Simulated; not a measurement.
**A convergence test on CaS (Oldhamite): k mesh of the hybrid**

Aim: see how gap, energy and time of CaS (Oldhamite) follow the k mesh of the hybrid.

Calculated with the unnamed code; DFT, HSE06, plane waves, PAW; PAW set soft_1.

The database entry behind the starting cell differs from later determinations by our own check (0.1 to 0.3 % short, probably kX units), so it need not match the best structure at ambient conditions.

**1. Starting point**

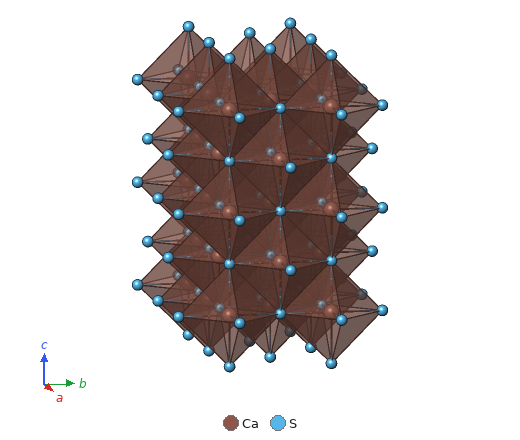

The cell as given, slightly off an axis (calcium brown, sulfur blue). 2×1×2 cells are drawn. This picture shows the conventional cell, with its axes. Some periodic images of atoms are drawn too.

The cell and positions come from the Crystallography Open Database and are kept as given unless a step says otherwise.

**2. k mesh of the hybrid: 2×2×2**

The input, input.yaml:

```yaml
crystal:
  lattice:
    - [0.0, 2.843, 2.843]
    - [2.843, 0.0, 2.843]
    - [2.843, 2.843, 0.0]
  atoms:
    - { symbol: Ca, position: [0.0, 0.0, 0.0] }
    - { symbol: S, position: [0.5, 0.5, 0.5] }
kpoints:
  mp_grid: { grid: [2, 2, 2] }
  band_path:
    path:
      - [0.0, 0.0, 0.0]
      - [0.5, 0.0, 0.5]
      - [0.625, 0.25, 0.625]
      - [0.375, 0.375, 0.75]
      - [0.5, 0.5, 0.5]
      - [0.5, 0.25, 0.75]
    npoints: 1
hamiltonian:
  xc: hse06
  pseudopotentials: { kind: paw, paw: { folder: soft_1 } }
scf:
  occupations: { method: fixed }
  n_extra_bands: 4
output:
  eigenvalues: true
```

Command:

```sh
> dft run input.yaml --threads 24 --pin off --max-ram 82944MiB --backend cuda --events-out ev --progress --plain --runs-dir out --devices 1 --max-vram 78GiB
```

Numbers of over 12 decimals in the logs are rounded to 6 here.

The program printed:

```text
scf.n_extra_bands = 4 over 8 filled bands (N_el = 16.0): the run solves 12 bands
exact exchange: scf.exx.singularity resolves to wigner_seitz, which cuts the screened interaction at the faces of the exchange supercell's Wigner-Seitz cell, so that each pair interacts once, at the shortest of its separations (the periodic images that this leaves out come, for a point-like exchange hole, to about 0.099 eV on a filled level). The cut falls within the interaction's reach, and what an exchange supercel [...]
GPUs: using 1 of 1 available (devices: 1).
Engine: dft, aarch64-unknown-linux-gnu
Pseudopotentials: kind: paw
Pseudopotential: Ca, paw, valence charge 10, recommended cutoff 420 eV (normal), soft_1/Ca.paw
Pseudopotential: S, paw, valence charge 6, recommended cutoff 420 eV (normal), soft_1/S.paw
Functional definition: HSE06
  parameter a = 0.25
  parameter omega = 0.11/bohr
  exchange = pbe_x - a*pbe_x_sr(omega) + a*exact_x_sr(omega)
  correlation = pbe_c
davidson cushion auto → on  (no smearing: the cushion is to keep the highest requested band from converging to the state above it; pin scf.eigensolver.cushion to override)
device memory: the entry about to start is reckoned to put 0.8 GiB on a device that reports 181.8 GiB free (of which the cap on the GPU budget leaves the run 78.0 GiB)
GPU FFT provider: cuFFT
GPU libraries: cuBLAS 13.8.1, cuFFT 12.4.0, cuSOLVER 12.3.2
GPU matrix products: emulated (plane waves: as basis.precision tells), large ones in fixed point in workspaces of 1.00 GiB
Crystal: 2 atoms, lattice volume = 45.958 Å³
Basis set: ecut = 420 eV, 893 PW (Γ)
Bands: 12, of which v1, the nominal top of the filled ones, is band 8 counted from 1 (7 counted from 0)
Symmetry: 48 space group operations
Space group: Fm-3m (ITA 225), of the structure as read, at distance tolerance 3.6e-5 Å
k-points: 3 of 8
Non-local potential: Ca, projectors of the file, l = 0: 3, l = 1: 2, l = 2: 2
Non-local potential: S, projectors of the file, l = 0: 2, l = 1: 2, l = 2: 1
PAW form: soft (Blöchl's): semilocal exchange-correlation on the pseudo side does not see the compensation charge
PAW frozen core: Ca, regenerated for the run's functional, and the local potential with it (the file was generated under x = pbe(κ = 0.804, μ = 0.219515), c = pbe(β = 0.066725))
PAW frozen core: S, regenerated for the run's functional, and the local potential with it (the file was generated under x = pbe(κ = 0.804, μ = 0.219515), c = pbe(β = 0.066725))
PAW one-centre angular grid: Ca, 110 points (default); XC on 64 Gauss nodes
PAW one-centre angular grid: S, 110 points (default); XC on 64 Gauss nodes
Initial density: superposition of atomic densities (chi_scale 0.1, normalization cell, long waves kept (reshape's long-wave potential 0.00 eV rms))
Initial wavefunctions: pseudopotential atomic-orbital guess
GPU buffer pool allocated for 19683 grid points (all kernels)
GPU transforms: local potential and band sums: pruned to the plane-wave sphere, on 25×27×27
Functional: x = pbe(κ = 0.804, μ = 0.219515), c = pbe(β = 0.066725), warm-up for x = pbe(κ = 0.804, μ = 0.219515) + 0.25 (exact − pbe) at short range (hse, ω = 0.207870 Å⁻¹), c = pbe(β = 0.066725); HSE06 as pw.x's `hse` composes it (authors' and Libxc's form: `xc: wpbeh`)
SCF iter   1: F=—  HF=-2722.859980 eV  |F-HF|=—  |Δ(HF+E_count)|=         —  Δρ=3.49e-2  dr2=7.02e-1  ethr=1.00e-1  ⟨swp⟩=8.0  Hψ=145  notcnv=0
preconditioner: auto → none  [insulator: Δε(μ)=1.728 eV  Ē_g=8.332 eV  n_scr=14 (ndim 8)  ℏωp=15.5 eV  f_vac=0.000]
SCF iter   2: F=—  HF=-2722.649479 eV  |F-HF|=—  |Δ(HF+E_count)|=   2.11e-1  Δρ=1.31e-2  dr2=8.85e-2  ethr=4.39e-3  ⟨swp⟩=5.7  Hψ=113  notcnv=0
SCF iter   3: F=—  HF=-2722.666573 eV  |F-HF|=—  |Δ(HF+E_count)|=   1.71e-2  Δρ=5.79e-3  dr2=1.25e-2  ethr=5.53e-4  ⟨swp⟩=3.0  Hψ=96  notcnv=0
iter 4 solved again at ethr=7.41e-6 eV; its pass at ethr=7.81e-5 eV (dr2=1.19e-3 eV) is discarded
[...]
preconditioner: auto → none  [insulator: Δε(μ)=3.414 eV  Ē_g=10.915 eV  n_scr=14 (ndim 8)  ℏωp=15.5 eV  f_vac=0.000]
SCF iter   2: F=—  HF=-2724.234736 eV  |F-HF|=—  |Δ(HF+E_count)|=   3.94e-3  Δρ=1.39e-3  dr2=1.00e-3  ethr=8.22e-7  ⟨swp⟩=5.7  Hψ=146  notcnv=0  defer=1
SCF iter   3: F=—  HF=-2724.239869 eV  |F-HF|=—  |Δ(HF+E_count)|=   5.13e-3  Δρ=3.62e-4  dr2=8.75e-5  ethr=8.22e-7  ⟨swp⟩=4.7  Hψ=133  notcnv=0
SCF iter   4: F=—  HF=-2724.239841 eV  |F-HF|=—  |Δ(HF+E_count)|=   2.82e-5  Δρ=6.72e-5  dr2=9.81e-6  ethr=5.17e-7  ⟨swp⟩=4.0  Hψ=103  notcnv=0
SCF iter   5: F=-2724.239964 eV  HF=-2724.239967 eV  |F-HF|=2.57e-6  |Δ(HF+E_count)|=   1.26e-4  Δρ=6.85e-5  dr2=3.41e-6  ethr=1.00e-8  ⟨swp⟩=5.0  Hψ=136  notcnv=0  defer=1
SCF 2 stopped early in 5 iterations: F = -2724.239964 eV  dr2 = 3.41e-6
  greatest PAW one-centre occupation: 0.996 electrons in one spin orbital (limit 2), on the Ca atom at site 0 (counted from 0), in its partial waves of l = 0
hybrid outer 1: dexx = +6.644e-3 eV, tail = 1.88e-5 eV
GPU FFT provider: cuFFT
GPU libraries: cuBLAS 13.8.1, cuFFT 12.4.0, cuSOLVER 12.3.2
GPU matrix products: emulated (plane waves: as basis.precision tells), large ones in fixed point in workspaces of 1.00 GiB
GPU buffer pool allocated for 19683 grid points (all kernels)
GPU transforms: local potential and band sums: pruned to the plane-wave sphere, on 25×27×27
Exchange kernel: α = 0.2500, screened, ω = 0.2079 Å⁻¹, Wigner–Seitz truncation, v(0) = 718.8732 eV·Å³, q-mesh 2×2×2, nearest image of the exchange supercell L = 8.04 Å, pair-density grid 15×15×15, without the augmentation charges, whose exchange is taken in its separable form by FFT convolution over the k-point mesh (sized by the pseudopotential files, 24×24×24 at the most), smooth part of the exact exchange by density-matrix convolution in up to 141.6 MiB of GPU memory as planned if the GPU has room (build and FFT work areas not counted)
Frozen-core exchange: fock
SCF iter   1: F=—  HF=-2724.239983 eV  |F-HF|=—  |Δ(HF+E_count)|=         —  Δρ=4.18e-5  dr2=1.31e-6  ethr=5.88e-7  ⟨swp⟩=3.3  Hψ=93  notcnv=0
preconditioner: auto → none  [insulator: Δε(μ)=3.345 eV  Ē_g=10.803 eV  n_scr=14 (ndim 8)  ℏωp=15.5 eV  f_vac=0.000]
iter 2 solved again at ethr=1.02e-10 eV; its pass at ethr=5.67e-9 eV (dr2=1.63e-8 eV) is discarded
SCF iter   2: F=-2724.239982 eV  HF=-2724.239982 eV  |F-HF|=3.20e-9  |Δ(HF+E_count)|=   3.81e-7  Δρ=9.89e-6  dr2=3.83e-8  ethr=1.02e-10  ⟨swp⟩=2.7  Hψ=215  notcnv=0
SCF 3 converged in 2 iterations: F = -2724.239982 eV  dr2 = 3.83e-8
hybrid outer 2: dexx = +1.660e-7 eV, tail = 8.19e-8 eV, Δε = 4.09e-3 eV (about 3.62e-4 eV left of the loop's levels)
the search or the solves at the SCF's close seem to have found levels that the self-consistency loop had missed (the run counts 2). By its estimate they hold under 1e-12 electrons; where the run keeps them, the occupations were computed again with them
device memory: the entry about to start is reckoned to put 0.3 GiB on a device that reports 180.7 GiB free (of which the cap on the GPU budget leaves the run 78.0 GiB)
NSCF: frozen V_eff on 6 k-points
hybrid SCF converged: 2 outer / 7 inner (+5 warm-up), last move |dexx| = 1.66e-7 eV, tail = 8.19e-8 eV
Stability not checked: this state was not tested for a lower state beside it, because the functional holds exact exchange (a hybrid, or Hartree-Fock), whose exchange loop this test does not read (fock_operator; see scf.lower_state_search)
Free energy (F): -2724.239983 eV
Frozen-core exchange: fock
Harris-Foulkes:  -2724.239983 eV  (|F-HF|=3.20e-9)
Internal energy: -2724.239983 eV  (E = F + TS)
E sigma→0 (E₀):  -2724.239983 eV
Fermi energy:    5.557427 eV
--- Per-component energies (eV) ---
  E_band       = -160.167612
  E_kinetic    = 363.283113
  E_local      = -828.765976  (includes V_loc(G=0)·N_el)
  E_nonlocal   = 123.431685
  E_hartree    = 267.637803
  E_xc         = -175.793102
  E_vxc        = -194.975602  (∫ρ·V_xc dr)
  E_exx        = -40.354282  (= α·E_x^exact, valence–valence)
  E_paw        = -1478.299553  (= ΣΔE_a)
  E_vpaw       = -77.707762  (= ΣTr[D̂ρ^β])
  E_aug_tail   = -0.000004  (compensation charges beyond the density's cutoff)
  E_ewald      = -955.134092
  E_core_change = -0.245574  (= ΣΔE_core)
  E_smearing   = -0.000000  (= −TS)
  E_closure    = 0.000000  (closes the sum)
  Σ components = -2724.239983   (vs F -2724.239983, Δ=4.55e-13)
--- Band table (eV) ---
  k-point 0: bands = [... 4 lower, -6.8503, 5.5574, 5.5574, 5.5574, 10.8306, 10.9117, 10.9117, 10.9117]
  k-point 1: bands = [... 4 lower, -5.9307, 2.2102, 4.3233, 4.3233, 11.7611, 13.0866, 13.2761, 13.2761]
  k-point 2: bands = [... 4 lower, -6.1375, 3.0533, 4.6588, 4.6588, 8.9016, 12.5169, 12.6487, 13.8817]
```

It took 2.5 s on 1 × NVIDIA GB200 (shared by 2 runs) with 24 threads of Arm Neoverse V2, shared host; peak memory 1.1 GiB; 5.5 s of CPU time.

Numbers from this step:

- gap: 3.344 eV
- valence top at: Γ
- conduction bottom at: X
- least direct gap: 4.243 eV
- exact-exchange fraction: 0.25

The gap is indirect, with the least direct gap 0.90 eV higher.

**3. k mesh of the hybrid: 6×6×6**

Changes to input.yaml since step 2:

```diff
@@ -9,3 +9,3 @@
 kpoints:
-  mp_grid: { grid: [2, 2, 2] }
+  mp_grid: { grid: [6, 6, 6] }
   band_path:
```

The program printed:

```text
[...]
GPUs: using 1 of 1 available (devices: 1).
[...]
GPU FFT provider: cuFFT
GPU libraries: cuBLAS 13.8.1, cuFFT 12.4.0, cuSOLVER 12.3.2
[...]
Crystal: 2 atoms, lattice volume = 45.958 Å³
Basis set: ecut = 420 eV, 893 PW (Γ)
Bands: 12, of which v1, the nominal top of the filled ones, is band 8 counted from 1 (7 counted from 0)
Symmetry: 48 space group operations
[...]
k-points: 16 of 216
[...]
E sigma→0 (E₀):  -2724.802376 eV
Fermi energy:    5.404035 eV
[...]
--- Band table (eV; the first three rows and the last of 16) ---
  k-point 0: bands = [... 4 lower, -7.1115, 5.4040, 5.4040, 5.4040, 10.6185, 10.8805, 10.8805, 10.8805]
  k-point 1: bands = [... 4 lower, -6.9016, 4.2955, 5.0278, 5.0278, 10.7935, 11.3190, 11.3190, 11.9601]
  k-point 2: bands = [... 4 lower, -6.4454, 2.6894, 4.4290, 4.4290, 11.0756, 12.3925, 12.3925, 13.4746]
  k-point 15: bands = [... 4 lower, -6.3020, 3.1065, 3.8573, 3.8971, 10.2358, 12.7059, 12.8512, 13.5711]
[key lines of the parts left out:]
Free energy (F): -2724.802376 eV
```

Elapsed: 4.1 s, on 1 × NVIDIA GB200 (shared by 2 runs) with 24 threads; peak memory 1.1 GiB; 11 s of CPU time.

This step gave:

```
gap                  : 3.398 eV
valence top at       : Γ
conduction bottom at : X
least direct gap     : 4.308 eV
```

The gap is 3.398 eV, +0.053 eV from the run before at this level.

**4. The series**

Differences are against the last row; a negative gap means that bands overlap, and a run with a band path holds that path's time. Times are wall times on 1 × NVIDIA GB200 (shared by 2 runs) with 24 threads of Arm Neoverse V2, shared host, good to a factor of about two.

| k mesh of the hybrid | gap (eV) | direct gap (eV) | gap error (eV) | energy error (meV/atom) | irreducible k | time |
| --- | --- | --- | --- | --- | --- | --- |
| 2×2×2 | 3.344 | 4.243 | −0.053 | +281.2 | 3 | 2.5 s |
| 6×6×6 | 3.398 | 4.308 | +0.000 | +0.0 | 16 | 4.1 s |

**5. Summary of results**

- 2×2×2: 3.344 eV
- 6×6×6: 3.398 eV

The gap holds to 0.02 eV from 6×6×6 on, the last run itself, so the series does not show convergence. At 2×2×2 the gap is off by −0.053 eV and the energy by +281 meV/atom. The gap is read over the mesh and added points near the edges, so meshes differ mainly through the density and, for a hybrid, the exchange operator.

[Paths, hosts, dates, memory and timing lines, banners, echoed tables and standing remarks are left out of the program output.]

[Logs are printed without paths, hosts, clocks, repeated set-up lines and the standing remarks that a program may print on its own settings, such as how far it seeks lower states.]

[Runs of the session that timed out or met a known fault of the program may be left out.]

[Cells called generated may have been cut or substituted from an entry of the Crystallography Open Database or the Materials Project.]

[Hosts, paths, dates, database ids (printed as entryN), source tags and the programs' standing remarks are cut or masked in the printed files.]
